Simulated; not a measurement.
# C₂H₇BO: single points with varied inputs

Aim: run C₂H₇BO under a spread of inputs, and see what each costs and gives.

Program: an electronic-structure code, Gaussian basis. Level of theory: the settings change from run to run. These are calculated values, not measurements.

### 1 The relaxed structure

The geometry comes from an earlier relaxation with PBE0-D4 in a triple-zeta def2 set; it is a stationary point, not always the lowest conformer.

SMILES `CBCO`, 11 atoms, charge 0, spin multiplicity 1.

Atoms are counted from 1 here; the program's logs count them from 0.

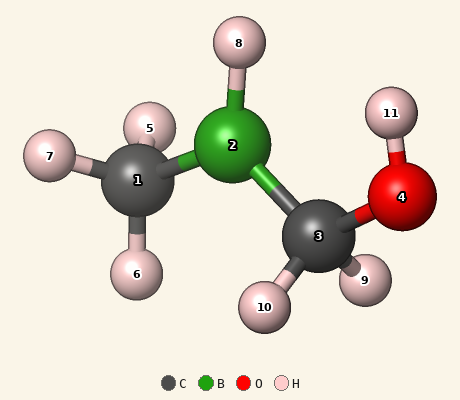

The structure; carbon dark grey, boron green, oxygen red, hydrogen pink; atoms are numbered from 1 in the order of the file.

### 2 wB97X-V/6-31G

Set apart from the defaults: unrestricted orbitals.

Input file in.yaml:

```yaml
crystal:
  periodic: [false, false, false]
  atoms:
    - {symbol: C, position_ang: [-0.515054, 1.495398, 0.243096]}
    - {symbol: B, position_ang: [-0.207254, 0.127332, -0.430354]}
    - {symbol: C, position_ang: [0.530879, -1.014406, 0.320361]}
    - {symbol: O, position_ang: [0.775758, -2.228291, -0.362775]}
    - {symbol: H, position_ang: [-1.593199, 1.693086, 0.205680]}
    - {symbol: H, position_ang: [-0.179505, 1.589913, 1.278047]}
    - {symbol: H, position_ang: [-0.064680, 2.304651, -0.344730]}
    - {symbol: H, position_ang: [-0.550994, -0.054941, -1.573278]}
    - {symbol: H, position_ang: [-0.037293, -1.223058, 1.244120]}
    - {symbol: H, position_ang: [1.486914, -0.603462, 0.690103]}
    - {symbol: H, position_ang: [0.419827, -2.143123, -1.249673]}
basis:
  gaussian: {orbitals: 6-31G}
magnetization: {spin_polarized: true, initial_magnetization: 0}
hamiltonian: {xc: {name: wB97X-V}}
```

Run with:

```console
dft run in.yaml --threads 2 --pin off --events-out ev --progress --plain --max-ram 4352MiB
```

What it wrote:

```text
Functional definition: wB97X-V
  name "wB97X-V"
  cite "Mardirossian & Head-Gordon, Phys. Chem. Chem. Phys. 16, 9904 (2014) doi:10.1039/C3CP54374A"
  cite "Becke, J. Chem. Phys. 107, 8554 (1997) doi:10.1063/1.475007"
  cite "Vydrov & Van Voorhis, J. Chem. Phys. 133, 244103 (2010) doi:10.1063/1.3521275"
  parameter omega = 0.3/bohr
  parameter cx = 0.167
  parameter cx1 = 0.603
  parameter cx2 = 1.194
  parameter css0 = 0.556
  parameter css1 = -0.257
  parameter cos0 = 1.219
  parameter cos1 = -1.850
  parameter b = 6.0
  parameter c = 0.01
  exchange = spin_sum(e_x_unif_sr(omega)*poly(b97_u_x, 1 - cx, cx1, cx2)) + cx*exact_x_sr(omega) + exact_x_lr(omega)
  correlation = spin_sum(e_c_pw_same_spin*poly(b97_u_same, css0, css1))
      + integral(e_c_pw_opposite_spin*poly(b97_u_opposite, cos0, cos1)) + vv10(b, c)
679 factors; integrals over basis functions are off by at most 2.6e-4 eV
247 factors; integrals over basis functions are off by at most 4.6e-6 eV
mean field evaluation 1: about -4904.5943 eV, gradient 2.8e1 eV
mean field evaluation 2: about -4905.8469 eV, gradient 2.3e1 eV
mean field evaluation 4: about -4907.7831 eV, gradient 9.4e-1 eV
mean field evaluation 8: about -4907.9270 eV, gradient 2.6e-2 eV
mean field evaluation 16: about -4907.9270 eV, gradient 1.5e-5 eV
mean field -4907.92698678 eV, -180.3629900518 hartree, gradient 1.5e-5 eV, S^2 0.000000; 0 other end points of the search recorded, 0 dependent functions left out
reference -4907.92698560 eV, -180.3629900084 hartree; 16, 16 occupied and 34, 34 virtual orbitals, 679 factors
Total energy: -4907.92698560 eV, -180.3629900084 hartree
```

Wall time 6 s (2 threads of Arm Neoverse V2, shared host).

⟨S²⟩ 0.000.

### 3 B97M-V/cc-pVDZ

Options: atoms shaken by 0.08 Å.

Input file in.yaml:

```yaml
crystal:
  periodic: [false, false, false]
  atoms:
    - {symbol: C, position_ang: [-0.563821, 1.520060, 0.255669]}
    - {symbol: B, position_ang: [-0.130433, 0.184892, -0.369486]}
    - {symbol: C, position_ang: [0.580452, -1.114064, 0.305282]}
    - {symbol: O, position_ang: [0.854823, -2.311548, -0.398094]}
    - {symbol: H, position_ang: [-1.656395, 1.697808, 0.329569]}
    - {symbol: H, position_ang: [-0.093818, 1.485704, 1.169601]}
    - {symbol: H, position_ang: [-0.119791, 2.321842, -0.282833]}
    - {symbol: H, position_ang: [-0.520407, -0.191410, -1.584724]}
    - {symbol: H, position_ang: [0.006666, -1.200493, 1.167492]}
    - {symbol: H, position_ang: [1.369351, -0.503563, 0.783615]}
    - {symbol: H, position_ang: [0.473742, -2.147800, -1.254228]}
basis:
  gaussian: {orbitals: cc-pVDZ}
hamiltonian: {xc: {name: B97M-V}}
```

Launched as before.

What it wrote:

```text
Functional definition: B97M-V
  name "B97M-V"
  cite "Mardirossian & Head-Gordon, J. Chem. Phys. 142, 074111 (2015) doi:10.1063/1.4907719"
  cite "Becke, J. Chem. Phys. 107, 8554 (1997) doi:10.1063/1.475007"
  cite "Vydrov & Van Voorhis, J. Chem. Phys. 133, 244103 (2010) doi:10.1063/1.3521275"
  # Of w^i u^j: cxij and so on, Table III.
  parameter cx00 = 1.000
  parameter cx01 = 1.308
  parameter cx02 = 1.901
  parameter cx10 = 0.416
  parameter cx11 = 3.070
  parameter css00 = 1.000
  parameter css02 = -1.855
  parameter css10 = -5.668
  parameter css32 = -20.497
  parameter css42 = -20.364
  parameter cos00 = 1.000
  parameter cos01 = 1.573
  parameter cos03 = -6.298
  parameter cos10 = 2.535
  parameter cos32 = -6.427
  parameter b = 6.0
  parameter c = 0.01
  gx(w, u) = cx00 + cx01*u + cx02*u^2 + (cx10 + cx11*u)*w
  gss(w, u) = css00 + css02*u^2 + css10*w + (css32*w^3 + css42*w^4)*u^2
  gos(w, u) = cos00 + cos01*u + cos03*u^3 + cos10*w + cos32*w^3*u^2
  exchange = spin_sum(e_x_unif_s*gx(b97_w, b97_u_x))
  correlation = spin_sum(e_c_pw_mod_same_spin*gss(b97_w, b97_u_same))
      + integral(e_c_pw_mod_opposite_spin*gos(b97_w_opposite, b97_u_opposite)) + vv10(b, c)
1055 factors; their error is unknown
mean field evaluation 1: about -4902.2343 eV, gradient 5.8e1 eV
mean field evaluation 2: about -4898.3327 eV, gradient 7.0e1 eV
mean field evaluation 4: about -4909.9464 eV, gradient 3.6e0 eV
mean field evaluation 8: about -4909.9757 eV, gradient 5.0e-2 eV
mean field evaluation 16: about -4909.9257 eV, gradient 6.2e-5 eV
mean field -4909.92571438 eV, -180.4364419362 hartree, gradient 1.1e-5 eV, S^2 0.000000; 0 other end points of the search recorded, 0 dependent functions left out
reference -4909.92576134 eV, -180.4364436620 hartree; 16, 16 occupied and 75, 75 virtual orbitals, 1055 factors
Total energy: -4909.92576134 eV, -180.4364436620 hartree
```

Run time: 4.7 s. Hardware: 2 threads of Arm Neoverse V2, shared host.

### 4 PBE0-DH/cc-pVTZ

This run has atoms shaken by 0.15 Å.

Input file in.yaml:

```yaml
crystal:
  periodic: [false, false, false]
  atoms:
    - {symbol: C, position_ang: [-0.479956, 1.819781, 0.239043]}
    - {symbol: B, position_ang: [-0.278564, 0.001758, -0.539237]}
    - {symbol: C, position_ang: [0.669557, -1.104872, 0.174263]}
    - {symbol: O, position_ang: [0.796659, -2.387311, -0.223622]}
    - {symbol: H, position_ang: [-1.596510, 1.687382, 0.436284]}
    - {symbol: H, position_ang: [-0.359304, 1.543908, 1.055286]}
    - {symbol: H, position_ang: [-0.130332, 2.217477, -0.492988]}
    - {symbol: H, position_ang: [-0.522735, 0.037985, -1.608580]}
    - {symbol: H, position_ang: [-0.281634, -1.467562, 1.309933]}
    - {symbol: H, position_ang: [1.414189, -0.746692, 0.605736]}
    - {symbol: H, position_ang: [0.429819, -2.063297, -1.287923]}
basis:
  gaussian: {orbitals: cc-pVTZ}
hamiltonian: {xc: {name: PBE0-DH}}
output: {forces: true}
```

Same command.

What it wrote:

```text
Functional definition: PBE0-DH
  name "PBE0-DH"
  cite "Brémond & Adamo, J. Chem. Phys. 135, 024106 (2011) doi:10.1063/1.3604569"
  cite "Perdew, Burke & Ernzerhof, Phys. Rev. Lett. 77, 3865 (1996) doi:10.1103/PhysRevLett.77.3865"
  parameter a = 1/2
  parameter c = 1/8
  exchange = (1 - a)*pbe_x + a*exact_x
  correlation = (1 - c)*pbe_c + c*(mp2_os + mp2_ss)
1227 factors; integrals over basis functions are off by at most 1.5e-3 eV
mean field evaluation 1: about -4888.9571 eV, gradient 5.7e1 eV
mean field evaluation 2: about -4888.9556 eV, gradient 5.7e1 eV
mean field evaluation 4: about -4895.9624 eV, gradient 7.6e0 eV
mean field evaluation 8: about -4896.0777 eV, gradient 6.8e-1 eV
mean field evaluation 16: about -4896.0791 eV, gradient 1.0e-4 eV
mean field -4896.07909747 eV, -179.9275881504 hartree, gradient 2.6e-6 eV, S^2 0.000000; 0 other end points of the search recorded, 0 dependent functions left out
4 core orbitals not correlated: weight in the atoms' cores, before any rotation towards them, 1.000 or more for the frozen orbitals, at most 0.000 for the correlated occupied ones
reference -4896.07911668 eV, -179.9275888562 hartree; 12, 12 occupied and 202, 202 virtual orbitals, 1227 factors
second order -24.06912524 eV of doubles, -0.00000000 eV of singles
the calculation of the forces begins
Total energy: -4899.08775733 eV, -180.0381543610 hartree
Atom 0 at    -0.479956     1.819781     0.239043 Å, force    -9.391131    -7.257082    -5.015020 eV/Å
Atom 1 at    -0.278564     0.001758    -0.539237 Å, force     2.374765     2.160734     4.530111 eV/Å
Atom 2 at     0.669557    -1.104872     0.174263 Å, force   -10.980306    -1.755192     0.663819 eV/Å
Atom 3 at     0.796659    -2.387311    -0.223622 Å, force    -1.164487     1.077713    -7.788800 eV/Å
Atom 4 at    -1.596510     1.687382     0.436284 Å, force     0.599112     1.170575    -1.809597 eV/Å
Atom 5 at    -0.359304     1.543908     1.055286 Å, force     4.889331    -2.833507    13.598042 eV/Å
Atom 6 at    -0.130332     2.217477    -0.492988 Å, force     4.215767     5.849968    -7.628949 eV/Å
Atom 7 at    -0.522735     0.037985    -1.608580 Å, force    -1.137792    -0.601103    -2.888773 eV/Å
Atom 8 at    -0.281634    -1.467562     1.309933 Å, force     2.039436     2.079144    -2.225562 eV/Å
Atom 9 at     1.414189    -0.746692     0.605736 Å, force     6.718847     3.215379     4.236651 eV/Å
Atom 10 at     0.429819    -2.063297    -1.287923 Å, force     1.836458    -3.106628     4.328079 eV/Å
Dipole moment:    -0.043525     0.118289    -0.247253 e Å
```

Wall time 14 s (2 threads of Arm Neoverse V2, shared host); peak memory 0.66 GiB.

Largest force 14.726 eV/Å, dipole 1.33 D.

### 5 r2SCAN0/def2-mTZVP

This run has D3(BJ) dispersion, high accuracy.

Input file in.yaml:

```yaml
crystal:
  periodic: [false, false, false]
  atoms:
    - {symbol: C, position_ang: [-0.515054, 1.495398, 0.243096]}
    - {symbol: B, position_ang: [-0.207254, 0.127332, -0.430354]}
    - {symbol: C, position_ang: [0.530879, -1.014406, 0.320361]}
    - {symbol: O, position_ang: [0.775758, -2.228291, -0.362775]}
    - {symbol: H, position_ang: [-1.593199, 1.693086, 0.205680]}
    - {symbol: H, position_ang: [-0.179505, 1.589913, 1.278047]}
    - {symbol: H, position_ang: [-0.064680, 2.304651, -0.344730]}
    - {symbol: H, position_ang: [-0.550994, -0.054941, -1.573278]}
    - {symbol: H, position_ang: [-0.037293, -1.223058, 1.244120]}
    - {symbol: H, position_ang: [1.486914, -0.603462, 0.690103]}
    - {symbol: H, position_ang: [0.419827, -2.143123, -1.249673]}
basis:
  gaussian: {orbitals: def2-mTZVP}
hamiltonian: {xc: {name: r2SCAN0}, dispersion: d3bj}
accuracy: high
output: {forces: true}
```

Same command.

What it wrote:

```text
Warning: the engine holds no damping parameters fitted to this dispersion correction and functional, so the run takes those fitted to r2scan0 beside the three-body term, which d3bj leaves out (hamiltonian.dispersion, under Limitations)
Functional definition: r2SCAN0
  name "r2SCAN0"
  cite "Bursch, Neugebauer, Ehlert & Grimme, J. Chem. Phys. 156, 134105 (2022) doi:10.1063/5.0086040"
  cite "Furness, Kaplan, Ning, Perdew & Sun, J. Phys. Chem. Lett. 11, 8208 (2020) doi:10.1021/acs.jpclett.0c02405"
  cite "Furness, Kaplan, Ning, Perdew & Sun, J. Phys. Chem. Lett. 11, 9248 (2020) doi:10.1021/acs.jpclett.0c03077"
  parent r2scan
  parameter a = 0.25
  parameter k0 = 0.174
  parameter k1 = 0.065
  parameter a1 = 4.9479
  exchange = (1 - a)*r2scan_x(k0 = k0, k1 = k1, a1 = a1) + a*exact_x
  correlation = r2scan_c
2201 factors; integrals over basis functions are off by at most 5.9e-9 eV
mean field evaluation 1: about -4901.4031 eV, gradient 6.1e1 eV
mean field evaluation 2: about -4900.7647 eV, gradient 6.4e1 eV
mean field evaluation 4: about -4909.0352 eV, gradient 2.6e0 eV
mean field evaluation 8: about -4909.0489 eV, gradient 6.6e-2 eV
mean field evaluation 16: about -4909.0489 eV, gradient 6.2e-6 eV
mean field -4909.04892831 eV, -180.4042206425 hartree, gradient 1.7e-8 eV, S^2 0.000000; 0 other end points of the search recorded, 0 dependent functions left out
the calculation of the forces begins
reference -4909.04892906 eV, -180.4042206701 hartree; 16, 16 occupied and 86, 86 virtual orbitals, 2201 factors
Total energy: -4909.10045130 eV, -180.4061140773 hartree
Atom 0 at    -0.515054     1.495398     0.243096 Å, force    -0.010875     0.018093    -0.013772 eV/Å
Atom 1 at    -0.207254     0.127332    -0.430354 Å, force    -0.042934    -0.009376    -0.132291 eV/Å
Atom 2 at     0.530879    -1.014406     0.320361 Å, force    -0.003189     0.156589     0.170598 eV/Å
Atom 3 at     0.775758    -2.228291    -0.362775 Å, force    -0.026208    -0.021083    -0.097322 eV/Å
Atom 4 at    -1.593199     1.693086     0.205680 Å, force     0.140248    -0.001747     0.028368 eV/Å
Atom 5 at    -0.179505     1.589913     1.278047 Å, force    -0.051730     0.009903    -0.131206 eV/Å
Atom 6 at    -0.064680     2.304651    -0.344730 Å, force    -0.061040    -0.081399     0.100624 eV/Å
Atom 7 at    -0.550994    -0.054941    -1.573278 Å, force     0.040481     0.019229     0.133283 eV/Å
Atom 8 at    -0.037293    -1.223058     1.244120 Å, force     0.085766     0.001961    -0.103336 eV/Å
Atom 9 at     1.486914    -0.603462     0.690103 Å, force    -0.105742    -0.075599    -0.034337 eV/Å
Atom 10 at     0.419827    -2.143123    -1.249673 Å, force     0.035223    -0.016571     0.079392 eV/Å
Dipole moment:    -0.168166     0.375398    -0.045412 e Å
```

It took 9.5 s on 2 threads of Arm Neoverse V2, shared host; peak memory 0.38 GiB.

Largest force 0.232 eV/Å, dipole 1.99 D.

(Part 1 of 2 ends here.)
